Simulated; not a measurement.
**In2O3 (R-3c): V_O-V_In, q = 0**

How does the lattice of In2O3 (R-3c) respond to V_O-V_In at charge 0, and which states lie at the filling edge? The model is a cell of 80 host atoms with 1 O and 1 In taken out.

Calculated with an electronic-structure code; plane-wave PAW DFT, r2SCAN; relaxation and single points of a defect supercell.

## 1. The structure

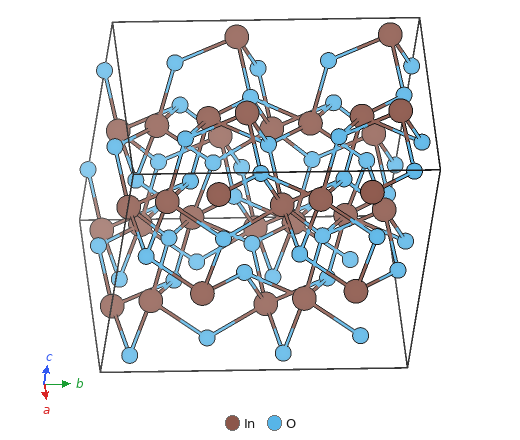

The cell as given, slightly off an axis (indium brown, oxygen blue). Some periodic images of atoms are drawn too.

The cell holds 78 atoms: 31 In and 47 O. Its edges and angles: a = 11.607 Å, b = 11.607 Å, c = 11.607 Å, α = 56.7°, β = 56.7°, γ = 56.7°. It derives from In2O3 (space group R-3c). Nearest the centre at fractional (0.601, 0.277, 0.703): O18 at 2.40 Å, O50 at 2.50 Å, In11 at 2.59 Å, O54 at 2.61 Å, O55 at 2.61 Å, In72 at 2.77 Å, In12 at 3.07 Å, O6 at 3.10 Å.

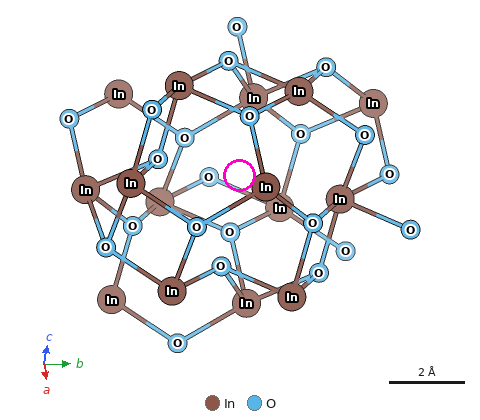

The atoms within 5 Å of the centre. A ring marks the centre wherever it is empty.

Coordinates:

```xyz
78
Lattice="5.5087 3.1804 9.7090 -5.5087 3.1804 9.7090 0.0000 -6.3609 9.7090" Properties=species:S:1:pos:R:3 pbc="T T T"
In    0.0000    0.0000    9.3634
In    0.0000    0.0000   12.4819
In    0.0000    0.0000    5.2001
In    0.0000    0.0000    2.0816
O    -1.9374   -0.1753    6.0681
O     0.8169    1.7655    6.0681
O     1.1205   -1.5902    6.0681
O     1.9374    0.1753    8.4954
O    -1.1205    1.5902    8.4954
O    -0.8169   -1.7655    8.4954
In    0.0000   -3.1804   14.2179
In    0.0000   -3.1804   17.3364
In    0.0000   -3.1804   10.0546
In    0.0000   -3.1804    6.9361
O    -1.9374   -3.3557   10.9226
O     0.8169   -1.4149   10.9226
O     1.1205   -4.7707   10.9226
O     1.9374   -3.0052   13.3499
O    -1.1205   -1.5902   13.3499
O    -0.8169   -4.9460   13.3499
In   -2.7543    1.5902   14.2179
In   -2.7543    1.5902   17.3364
In   -2.7543    1.5902   10.0546
In   -2.7543    1.5902    6.9361
O    -4.6918    1.4149   10.9226
O    -1.9374    3.3557   10.9226
O    -1.6338    0.0000   10.9226
O    -0.8169    1.7655   13.3499
O    -3.8749    3.1804   13.3499
O    -3.5713   -0.1753   13.3499
In   -2.7543   -1.5902   19.0724
In   -2.7543   -1.5902   22.1909
In   -2.7543   -1.5902   14.9091
In   -2.7543   -1.5902   11.7906
O    -4.6918   -1.7655   15.7771
O    -1.9374    0.1753   15.7771
O    -1.6338   -3.1804   15.7771
O    -0.8169   -1.4149   18.2044
O    -3.8749    0.0000   18.2044
O    -3.5713   -3.3557   18.2044
In    2.7543    1.5902   14.2179
In    2.7543    1.5902   17.3364
In    2.7543    1.5902   10.0546
In    2.7543    1.5902    6.9361
O     0.8169    1.4149   10.9226
O     3.5713    3.3557   10.9226
O     3.8749    0.0000   10.9226
O     4.6918    1.7655   13.3499
O     1.6338    3.1804   13.3499
O     1.9374   -0.1753   13.3499
In    2.7543   -1.5902   19.0724
In    2.7543   -1.5902   22.1909
In    2.7543   -1.5902   11.7906
O     3.5713    0.1753   15.7771
O     3.8749   -3.1804   15.7771
O     4.6918   -1.4149   18.2044
O     1.6338    0.0000   18.2044
O     1.9374   -3.3557   18.2044
In    0.0000    3.1804   19.0724
In    0.0000    3.1804   22.1909
In    0.0000    3.1804   14.9091
In    0.0000    3.1804   11.7906
O    -1.9374    3.0052   15.7771
O     0.8169    4.9460   15.7771
O     1.1205    1.5902   15.7771
O     1.9374    3.3557   18.2044
O    -1.1205    4.7707   18.2044
O    -0.8169    1.4149   18.2044
In    0.0000    0.0000   23.9269
In    0.0000    0.0000   27.0454
In    0.0000    0.0000   19.7636
In    0.0000    0.0000   16.6451
O    -1.9374   -0.1753   20.6316
O     0.8169    1.7655   20.6316
O     1.1205   -1.5902   20.6316
O     1.9374    0.1753   23.0589
O    -1.1205    1.5902   23.0589
O    -0.8169   -1.7655   23.0589
```

The host's dielectric constants go in as inputs: (5.22, 5.22, 4.98) for the electrons alone, (12.14, 12.14, 15.15) with the ions, computed on the host (DFPT, PBEsol, on the r2SCAN cell), and a cell off the functional's own equilibrium shifts the ionic part.

The cell's shortest repeat is 11.0 Å.

The run is spin-polarised, with the moment locked to 1 μB.

## 2. Relaxation, r2SCAN

Each atom starts 0.05 Å or so off its site in a random direction. Forces are taken at one point at (¼, ¼, ¼). The electron count is odd, so at least one spin is unpaired; this run locks the moment at 1 μB.

File q0_M1.relax/input.yaml:

```yaml
crystal:
  lattice:
    - [2.75434774, 1.59022343, 4.85449674]
    - [-2.75434774, 1.59022343, 4.85449674]
    - [0.0, -3.1804468, 4.85449676]
  atoms:
    - { symbol: In, position: [0.64293421, 0.64293421, 0.64293421] }
    - { symbol: In, position: [0.85706579, 0.85706579, 0.85706579] }
    - { symbol: In, position: [0.35706579, 0.35706579, 0.35706579] }
    - { symbol: In, position: [0.14293421, 0.14293421, 0.14293421] }
    - { symbol: O, position: [0.04658888, 0.75, 0.45341112] }
    - { symbol: O, position: [0.75, 0.45341112, 0.04658888] }
    - { symbol: O, position: [0.45341112, 0.04658888, 0.75] }
    - { symbol: O, position: [0.95341112, 0.25, 0.54658888] }
    - { symbol: O, position: [0.54658888, 0.95341112, 0.25] }
    - { symbol: O, position: [0.25, 0.54658888, 0.95341112] }
  supercell: [2, 2, 2]
  defects: [{ vacancy: 54 }, { vacancy: 52 }]
basis:
  ecutwfc: 500
  xc_grid: 2
hamiltonian:
  xc: r2scan
  pseudopotentials: { kind: paw, paw: { folder: soft_1 } }
kpoints:
  mp_grid: { grid: [1, 1, 1], shift: [0.25, 0.25, 0.25] }
magnetization:
  spin_polarized: true
  initial_magnetization: 1
  spin_locking: { lock_magnetization: hard }
scf:
  occupations: { method: fixed }
  max_iter: 100
output:
  forces: true
  charged_corrections:
    epsilon: [5.22, 5.22, 4.98]
    static_epsilon: [12.14, 12.14, 15.15]
    defect_position: [0.600914, 0.276766, 0.702619]
relax:
  f_tol: 0.02
  max_steps: 80
  random_displacement: { amplitude: 0.05, seed: 1982 }
checkpoint:
  write: "../q0_M1.relax.run"
  compress: false
  write_wavefunctions: true
  write_every: 100000
```

Started as:

```
dft run input.yaml --threads 9 --pin off --max-ram 37683MiB --backend cuda --events-out ev --progress --plain --runs-dir out
```

Numbers of over 12 decimals in the logs are rounded to 6 here.

Output:

```text
[... repeated set-up lines and file paths are left out, and long positions are rounded to six places ...]
Warning: This run holds its total moment fixed (magnetization.spin_locking.lock_magnetization: hard) and mixes its density by anderson or broyden (scf.mixing.algorithm, typed or taken by auto). [...]
Engine: dft, x86_64-unknown-linux-gnu
Pseudopotentials: kind: paw
Pseudopotential: In, paw, valence charge 13, recommended cutoff 500 eV (meta_gga), soft_1/In.paw
Pseudopotential: O, paw, valence charge 6, recommended cutoff 500 eV (meta_gga), soft_1/O.paw
Functional definition: r2SCAN
  parameter k0 = 0.174
  parameter k1 = 0.065
  parameter a1 = 4.9479
  exchange = r2scan_x(k0 = k0, k1 = k1, a1 = a1)
  correlation = r2scan_c
device memory: the entry about to start is reckoned to put 8.7 GiB on a device that reports 50.3 GiB free
GPU FFT provider: cuFFT
GPU libraries: cuBLAS 13.8.2, cuFFT 12.4.0, cuSOLVER 12.3.4
Crystal: 78 atoms, lattice volume = 1020.616 Å³
Basis set: ecut = 500 eV, 25859 PW (Γ), exchange–correlation on 180×180×180 points (8 copies of the dense FFT grid, shifted against one another)
Bands: 421, of which v1, the nominal top of the filled ones, is band 343 counted from 1 (342 counted from 0)
Symmetry: 1 space group operations
k-points: 1
Non-local potential: In, projectors of the file, l = 0: 2, l = 1: 2, l = 2: 2, l = 3: 1
Non-local potential: O, projectors of the file, l = 0: 2, l = 1: 2, l = 2: 1
PAW form: soft (Blöchl's): semilocal exchange-correlation on the pseudo side does not see the compensation charge
PAW frozen core: In, regenerated for the run's functional (the file was generated under x = pbe(κ = 0.804, μ = 0.219515), c = pbe(β = 0.066725))
PAW frozen core: O, regenerated for the run's functional (the file was generated under x = pbe(κ = 0.804, μ = 0.219515), c = pbe(β = 0.066725))
PAW one-centre angular grid: In, 590 points (default); XC on 160 Gauss nodes
PAW one-centre angular grid: O, 302 points (default); XC on 160 Gauss nodes
Initial density: superposition of atomic densities (chi_scale 0.1, normalization cell, long waves kept (reshape's long-wave potential 0.31 eV rms))
Starting moments: Σ|m| = 1 μB on 78 of 78 sites
Initial wavefunctions: pseudopotential atomic-orbital guess
GPU buffer pool allocated for 729000 grid points (all kernels)
GPU transforms: local potential and band sums: pruned to the plane-wave sphere, on 90×90×90
Functional: x = r2scan, c = r2scan; τ floored in thin density (d = 2e-4 eV/Å³)
SCF iter   1: F=—  HF=-200708.327693 eV  |F-HF|=—  |Δ(HF+E_count)|=         —  Δρ=3.83e-2 (↑3.60e-2 ↓3.83e-2)  dr2=4.16e1  dr2_τ=9.13e-1  dr2_m=3.63e-1  M=1.000 μB ∫|m|=1.098 μB  β_m=1.20  ethr=3.10e-3  ⟨swp⟩=5.0  Hψ=2432  notcnv=0  defer=152
preconditioner: auto → Resta (q_TF=auto, 2.553 Å⁻¹)  ε∞=4.0  [insulator: Δε(μ)=0.067 eV  Ē_g=17.592 eV  n_scr=294 (ndim 8)  ℏωp=30.4 eV  f_vac=0.010  ε∞_Penn≈4.0]
spin=Collinear: Resta preconditioning applied to the charge; magnetization (m = ρ↑ − ρ↓) channel mixes plain (no charge-response kernel on spin).
SCF iter   2: F=—  HF=-200704.935207 eV  |F-HF|=—  |Δ(HF+E_count)|=    3.39e0  Δρ=2.56e-2 (↑2.56e-2 ↓2.56e-2)  dr2=1.94e1  dr2_τ=1.22e-1  dr2_m=1.77e-2  M=1.000 μB ∫|m|=1.232 μB  β_m=1.20  ethr=3.10e-3  ⟨swp⟩=2.0  Hψ=1518  notcnv=0  defer=153  κ⁻¹=1.0e0(r=1)
SCF iter   3: F=—  HF=-200703.117272 eV  |F-HF|=—  |Δ(HF+E_count)|=    1.82e0  Δρ=2.23e-2 (↑1.05e-2 ↓2.23e-2)  dr2=8.47e0  dr2_τ=1.36e-1  dr2_m=9.12e-1  M=1.000 μB ∫|m|=1.381 μB  β_m=1.20  ethr=2.83e-3  ⟨swp⟩=2.5  Hψ=1339  notcnv=0  defer=153  κ⁻¹=1.4e-1(r=2)
SCF iter   4: F=—  HF=-200702.990614 eV  |F-HF|=—  |Δ(HF+E_count)|=   1.27e-1  Δρ=1.45e-2 (↑8.97e-3 ↓1.45e-2)  dr2=4.80e0  dr2_τ=5.02e-2  dr2_m=2.22e-1  M=1.000 μB ∫|m|=1.321 μB  β_m=1.20  ethr=1.24e-3  ⟨swp⟩=2.0  Hψ=1412  notcnv=0  defer=153  κ⁻¹=3.3e-2(r=3)
SCF iter   5: F=—  HF=-200702.903849 eV  |F-HF|=—  |Δ(HF+E_count)|=   8.68e-2  Δρ=1.76e-2 (↑4.72e-3 ↓1.76e-2)  dr2=4.09e0  dr2_τ=9.87e-2  dr2_m=7.23e-1  M=1.000 μB ∫|m|=1.374 μB  β_m=1.20  ethr=7.00e-4  ⟨swp⟩=2.5  Hψ=1450  notcnv=0  defer=153  κ⁻¹=5.4e-3(r=4)
SCF iter   6: F=—  HF=-200702.879474 eV  |F-HF|=—  |Δ(HF+E_count)|=   2.44e-2  Δρ=1.10e-2 (↑2.98e-3 ↓1.10e-2)  dr2=1.84e0  dr2_τ=3.10e-2  dr2_m=2.50e-1  M=1.000 μB ∫|m|=1.324 μB  β_m=1.20  ethr=5.97e-4  ⟨swp⟩=2.0  Hψ=1418  notcnv=0  defer=153  κ⁻¹=4.5e-3(r=5)
SCF iter   7: F=—  HF=-200702.865163 eV  |F-HF|=—  |Δ(HF+E_count)|=   1.43e-2  Δρ=9.58e-3 (↑2.86e-3 ↓9.58e-3)  dr2=1.52e0  dr2_τ=2.22e-2  dr2_m=1.76e-1  M=1.000 μB ∫|m|=1.317 μB  β_m=1.20  ethr=2.69e-4  ⟨swp⟩=1.5  Hψ=806  notcnv=0  defer=150  κ⁻¹=1.8e-4(r=6)
SCF iter   8: F=—  HF=-200702.813063 eV  |F-HF|=—  |Δ(HF+E_count)|=   5.21e-2  Δρ=3.04e-3 (↑2.12e-3 ↓3.04e-3)  dr2=1.66e-1  dr2_τ=3.29e-3  dr2_m=1.53e-2  M=1.000 μB ∫|m|=1.306 μB  β_m=1.20  ethr=2.22e-4  ⟨swp⟩=2.0  Hψ=1010  notcnv=0  defer=153  κ⁻¹=5.4e-5(r=7)
SCF iter   9: F=—  HF=-200702.849985 eV  |F-HF|=—  |Δ(HF+E_count)|=   3.69e-2  Δρ=7.55e-3 (↑1.15e-3 ↓7.55e-3)  dr2=8.23e-1  dr2_τ=1.37e-2  dr2_m=1.31e-1  M=1.000 μB ∫|m|=1.336 μB  β_m=1.20  ethr=2.43e-5  ⟨swp⟩=2.5  Hψ=1411  notcnv=0  defer=153  κ⁻¹=4.3e-5(r=8)
[...]
relax step   3: F+E_penalty+E_count = -200706.06813510 eV  Δ(F+E_penalty+E_count) = -4.319e-1 eV  max|allowed force component| = 1.755e-1 eV/Å  Δτ_max = 0.1245 Å  (11 SCF iters, dr2 threshold 8.32e-5 eV, accepted)
relax step   4: F+E_penalty+E_count = -200706.09083991 eV  Δ(F+E_penalty+E_count) = -2.270e-2 eV  max|allowed force component| = 1.137e-1 eV/Å  Δτ_max = 0.0431 Å  (11 SCF iters, dr2 threshold 1.92e-6 eV, accepted)
relax step   5: F+E_penalty+E_count = -200706.09591966 eV  Δ(F+E_penalty+E_count) = -5.080e-3 eV  max|allowed force component| = 4.493e-2 eV/Å  Δτ_max = 0.0164 Å  (10 SCF iters, dr2 threshold 8.08e-7 eV, accepted)
[...]
relax step   6: F+E_penalty+E_count = -200706.09664044 eV  Δ(F+E_penalty+E_count) = -7.208e-4 eV  max|allowed force component| = 1.658e-2 eV/Å  Δτ_max = 0.0043 Å  (10 SCF iters, accepted)
NSCF: frozen V_eff on 1 k-points
the band table was solved once a step of the walk had ended and its energy, with any forces and stress, was formed, with the checks that follow a solve (4153 applications of the Hamiltonian). They found nothing against the state; [...]
iter 1 solved again at ethr=6.53e-12 eV; its pass at ethr=3.10e-3 eV (dr2=4.47e-8 eV) is discarded
SCF iter   1: F=—  HF=-200706.096640 eV  |F-HF|=—  |Δ(HF+E_count)|=         —  Δρ=1.24e-6 (↑1.13e-6 ↓1.24e-6)  dr2=4.40e-8  dr2_τ=7.18e-10  dr2_m=1.10e-9  M=1.000 μB ∫|m|=1.224 μB  β_m=1.20  ethr=6.53e-12  ⟨swp⟩=2.0  Hψ=3027  notcnv=0
SCF iter   2: F=-200706.096640 eV  HF=-200706.096640 eV  |F-HF|=3.50e-8  |Δ(HF+E_count)|=   3.78e-8  Δρ=8.64e-7 (↑8.63e-7 ↓8.64e-7)  dr2=2.67e-8  dr2_τ=2.93e-10  dr2_m=1.83e-11  M=1.000 μB ∫|m|=1.224 μB  ethr=6.43e-12  ⟨swp⟩=2.5  Hψ=1536  notcnv=0
SCF 7 converged in 2 iterations: F = -200706.096640 eV  dr2 = 2.67e-8
NSCF: frozen V_eff on 1 k-points
the band table was solved once a step of the walk had ended and its energy, with any forces and stress, was formed, with the checks that follow a solve (3137 applications of the Hamiltonian). They found nothing against the state; [...]
SCF converged after 2 iterations
Stability not checked: this state was not tested for a lower state beside it, because the mixer in use, unlike msr1, does not test its closes by its own steps (another_mixer; see scf.mixing.algorithm and scf.lower_state_search)
Magnetization: 1.0000 μB (343.0000 up, 342.0000 down)
Absolute magnetization: 1.2286 μB (∫|ρ↑−ρ↓|, with the PAW one-centre terms)
Spin contamination: 0.0103 ħ² per cell (⟨S²⟩ above its minimum at these occupations)
Per-site moments (μB) at R_I (Å): [(0.000118153, 0.868491), (7.294458450935063e-5, 0.843491), (-0.000161992, 0.876323), [... 75 left out ...]
Free energy (F): -200706.096640 eV
Harris-Foulkes:  -200706.096640 eV  (|F-HF|=3.50e-8)
Internal energy: -200706.096640 eV  (E = F + TS)
E sigma→0 (E₀):  -200706.096640 eV
Fermi energy:    8.402568 (↑ 8.311916, ↓ 8.402568) eV
--- Per-component energies (eV) ---
  E_band       = -512.217003
  E_kinetic    = 14810.531851
  E_local      = -46879.712443  (includes V_loc(G=0)·N_el)
  E_nonlocal   = 12679.905177
  E_hartree    = 18634.791914
  E_xc         = -7358.704439
  E_vxc        = -7650.150597  (∫ρ·V_xc dr)
  E_paw        = -139210.163919  (= ΣΔE_a)
  E_vpaw       = -11236.792996  (= ΣTr[D̂ρ^β])
  E_aug_tail   = 0.009262  (compensation charges beyond the density's cutoff)
  E_vtau       = 494.408619  (kinetic-family band-sum trace: ∫τ·v_τ [+ j·A + Jᵃ·Aᵃ] dr)
  E_ewald      = -53411.184848
  E_core_change = 28.430804  (= ΣΔE_core)
  E_smearing   = -0.000000  (= −TS)
  E_closure    = 0.000000  (closes the sum)
  Σ components = -200706.096640   (vs F -200706.096640, Δ=0.00e0)
--- Forces (eV/Å), atoms counted from 1 ---
  atom   1  In     0.00343912     0.00061667     0.00649342
  atom   2  In     0.00212833    -0.00065546     0.00448947
  [... 3 atoms left out ...]
  atom   6  O     -0.00409071    -0.00296576     0.00122946
  [... 4 atoms left out ...]
  atom  11  In     0.00203603    -0.00097456    -0.00588818
  atom  12  In     0.00104932    -0.00134112    -0.00222371
  [... 5 atoms left out ...]
  atom  18  O     -0.00176168    -0.00444477    -0.00482233
  [... 31 atoms left out ...]
  atom  50  O     -0.00306274    -0.00014635     0.00060999
  [... 3 atoms left out ...]
  atom  54  O     -0.00072355    -0.00105827    -0.00143303
  atom  55  O      0.00559208    -0.00366042     0.00550879
  [... 1 atom left out ...]
  atom  57  O     -0.00045010     0.00039761    -0.00401460
  [... 14 atoms left out ...]
  atom  72  In    -0.00415362     0.00085992     0.00139500
  [... 4 atoms left out ...]
  atom  77  O      0.00333134     0.00738747    -0.00822487
  [... 1 atom left out ...]
  max |Σ_I F_I| component: 4.18e-4 eV/Å
--- Band table (eV) ---
  k-point 0 ↑: bands = ["-10.4759", "-10.2295", "-10.1902", "-10.1257", [... 413 left out ...] "19.1586", "19.2618", "19.3004", "19.4681"]
  k-point 0 ↓: bands = ["-10.4514", "-10.2179", "-10.1796", "-10.0813", [... 413 left out ...] "19.1755", "19.2685", "19.3073", "19.4742"]
--- Relaxed structure (6 steps of the walk, 6 accepted, 0 SCFs on fresh bases) ---
  F+E_penalty+E_count = -200706.09664044 eV   max|allowed force component| = 1.658e-2 eV/Å
  atoms:
    - { symbol: In, position: [0.320963, 0.319478, 0.327823] }
    - { symbol: In, position: [0.426699, 0.431331, 0.425932] }
    [... 3 atoms left out ...]
    - { symbol: O, position: [0.377638, 0.230871, 0.015146] }
    [... 4 atoms left out ...]
    - { symbol: In, position: [0.314899, 0.310451, 0.826741] }
    - { symbol: In, position: [0.421737, 0.430246, 0.944454] }
    [... 5 atoms left out ...]
    - { symbol: O, position: [0.461866, 0.121740, 0.782400] }
    [... 31 atoms left out ...]
    - { symbol: O, position: [0.616736, 0.282882, 0.469499] }
    [... 3 atoms left out ...]
    - { symbol: O, position: [0.890287, 0.232055, 0.507984] }
    - { symbol: O, position: [0.735103, 0.008426, 0.886577] }
    [... 1 atom left out ...]
    - { symbol: O, position: [0.769591, 0.478090, 0.624102] }
    [... 14 atoms left out ...]
    - { symbol: In, position: [0.578758, 0.590005, 0.558418] }
    [... 4 atoms left out ...]
    - { symbol: O, position: [0.778950, 0.957444, 0.621207] }
    [... 1 atom left out ...]
```

It took 24 s on 1 × NVIDIA H100 80GB HBM3 with 9 threads of AMD EPYC 7R13 (Zen 3), shared host; peak memory 2.9 GiB; 47 s of CPU time.

The steps of the relaxation:

```csv
step,energy less that of the first step (eV),largest force component (eV/Å)
1,0.0000,2.4391
2,-2.7756,1.1540
3,-3.2075,0.1755
4,-3.2302,0.1137
5,-3.2352,0.0449
6,-3.2360,0.0166
```

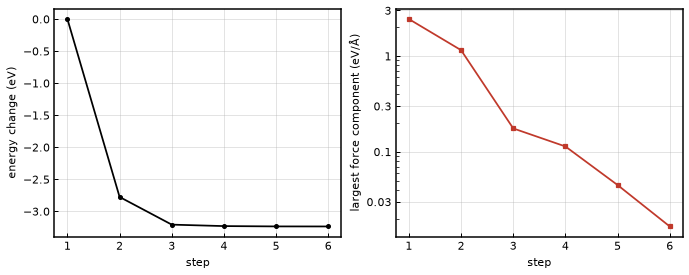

Energy and largest force along the relaxation.

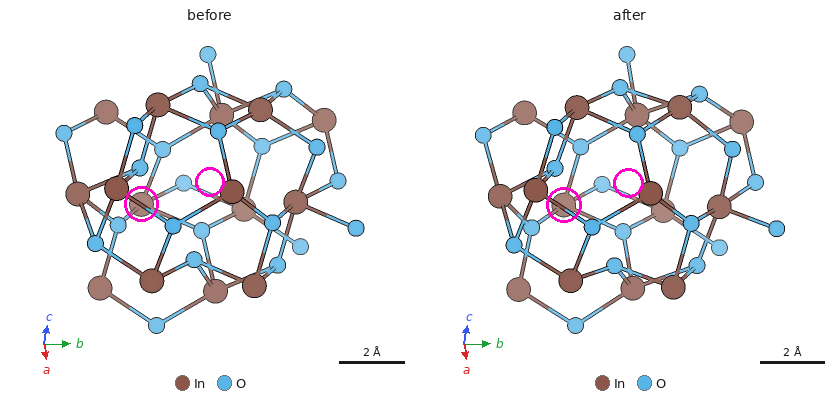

Before and after: the atoms that start within 5 Å of the centre. In53, which moves most, is ringed if it is among them. A ring with no atom in it marks the empty centre.

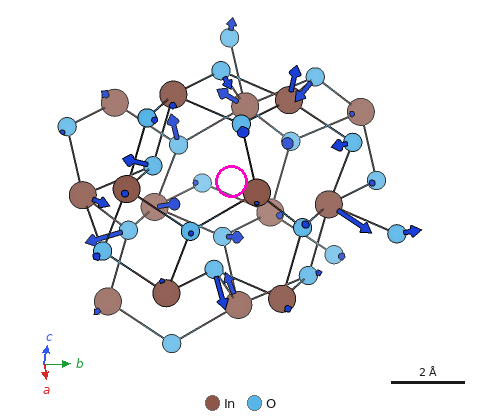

Displacements in the relaxation from the typed sites near the centre, exaggerated; the longest in the cell stands for 0.23 Å. A ring marks the centre wherever it is empty.

The atoms that moved most (Å, from the sites as typed, ahead of the random displacement):

```csv
atom,dx,dy,dz,length
In53,-0.007,0.002,0.233,0.233
O77,0.137,-0.018,-0.168,0.217
In72,-0.062,0.166,0.125,0.217
O54,0.054,0.164,0.053,0.181
O55,0.128,-0.093,0.051,0.166
In12,-0.047,-0.116,0.106,0.165
O18,-0.064,-0.114,-0.086,0.157
In11,0.024,-0.088,-0.118,0.150
```

The largest force component ends at 0.0166 eV/Å, within the tolerance of 0.02 eV/Å. The energy fell by 3.24 eV, counted from the randomly displaced start.

The atoms nearest to the centre after the run:

| atom | distance (Å) |
| --- | --- |
| O18 | 2.533 |
| O50 | 2.572 |
| In11 | 2.681 |
| O54 | 2.773 |
| O55 | 2.775 |
| In72 | 2.974 |
| O6 | 3.037 |
| In12 | 3.223 |
| O58 | 3.227 |

[end of part 1 of 2]

[Logs are printed without paths, hosts, clocks, repeated set-up lines and the standing remarks that a program may print on its own settings, such as how far it seeks lower states.]

[Hosts, paths, dates, database ids (printed as entryN), source tags and the programs' standing remarks are cut or masked in the printed files.]

[A defect's name tells the site on which it was built; relaxed atoms can leave that site.]

[For some hosts the program warned that the k-mesh of the response run may be too coarse for force constants and the static dielectric constant; such warnings are not shown here.]
